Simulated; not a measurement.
## Electronic structure of Sn12H2O (slab) in real space

Input file:

```
crystal:
  lattice:
    - [6.363, 0.0, 0.0]
    - [-3.1815, 6.6427405444, 0.0]
    - [0.0, 0.0, 24.1919310175]
  atoms:
    - { symbol: Sn, position: [0.1146936251, 0.2293872503, 0.3306887736] }
    - { symbol: Sn, position: [0.1146936251, 0.7293872503, 0.3306887736] }
    - { symbol: Sn, position: [0.6146936251, 0.2293872503, 0.3306887736] }
    - { symbol: Sn, position: [0.6146936251, 0.7293872503, 0.3306887736] }
    - { symbol: Sn, position: [0.2293872503, 0.4587745005, 0.4461349324] }
    - { symbol: Sn, position: [0.2293872503, 0.9587745005, 0.4461349324] }
    - { symbol: Sn, position: [0.7293872503, 0.4587745005, 0.4461349324] }
    - { symbol: Sn, position: [0.7293872503, 0.9587745005, 0.4461349324] }
    - { symbol: Sn, position: [0.3440808754, 0.6881617508, 0.5615810911] }
    - { symbol: Sn, position: [0.3440808754, 0.1881617508, 0.5615810911] }
    - { symbol: Sn, position: [0.8440808754, 0.6881617508, 0.5615810911] }
    - { symbol: Sn, position: [0.8440808754, 0.1881617508, 0.5615810911] }
    - { symbol: O, position: [0.0940808754, 0.6881617508, 0.6649213329] }
    - { symbol: H, position: [0.0417319396, 0.7668081075, 0.6899792747] }
    - { symbol: H, position: [0.1464298111, 0.6095153941, 0.6899792747] }
hamiltonian:
  xc: pbe
  pseudopotentials: { kind: paw }
kpoints:
  mp_grid: { grid: [5, 4, 1] }
scf:
  occupations: { method: fermi_dirac, width: 0.05 }
output:
  forces: true
  eigenvalues: true
  write_density: true
  write_potential: true
  elf: true
  volumetric_format: npy
efield:
  axis: 3
  dipole_correction: true
  ramp_width: 0.04
```

Launched as:

```sh
dft run input.yaml --threads 4 --pin off --max-ram 11264MiB --backend cpu --events-out ev --progress --plain --runs-dir out
```

Not relaxed (largest force 1.3 eV/Å).

The calculation used Kohn-Sham DFT of a periodic cell, PBE, built-in PAW.

The density is the valence pseudo-density of a PAW calculation; it isn't the true density close to the nuclei.

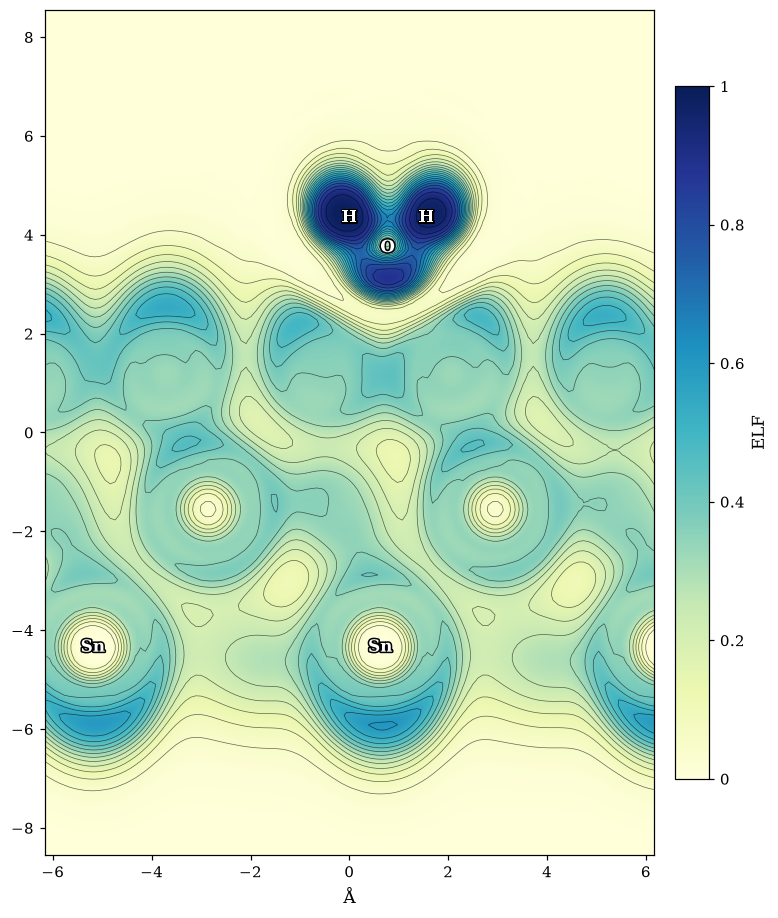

Figure 1. ELF on the (110) plane of the calculation cell, a cut from vacuum to vacuum.

**What do the fields say about this system?**

Atoms in the plane: Sn, O and H.
Atoms just off the plane (Sn, 0.4 Å away) can leave unmarked features too.
O–H (0.99 Å): the ELF climbs to about 1 towards the hydrogen, as it does in any bond to H; a covalent bond by its length.
The ELF also peaks beside O, away from the bonds: lone-pair regions.

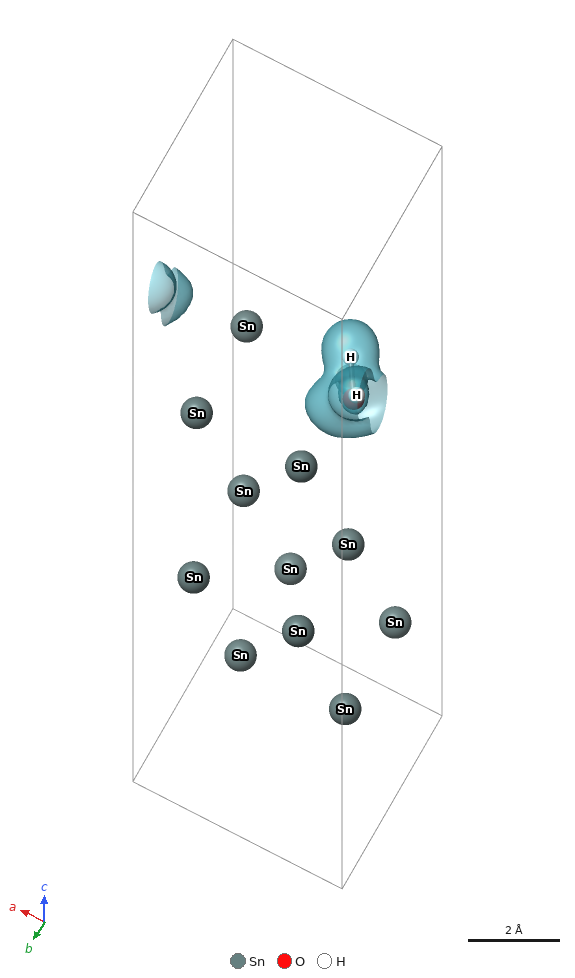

Figure 2. Isosurface of the electron localisation function at 0.7 (cyan), seen at an oblique angle. Only the valence region is drawn (cores and ρ < 0.01 e/Å³ removed). Sticks mark near contacts.

**Where are the electrons localised?**

The surface consists of one joined region spread over several atoms (H, O), in which their bonds and any lone pairs are merged, counted in one cell of 15 atoms. Counts are for one cell; the picture repeats the cell along the surface. Profiles from the grid: Sn–O (2.96 Å): the ELF is about 0.10 at the midpoint (no localised pair shows between them).

**Metal or insulator at this level of theory?**

It is metallic or semimetallic at this level of theory: no gap opens.

Cost: the PBE single point behind this (15 atoms in its input) took 73 s of wall time on 4 threads of Arm Neoverse N1, with a peak memory of 2.6 GiB. The host was shared, and the program was a development build.
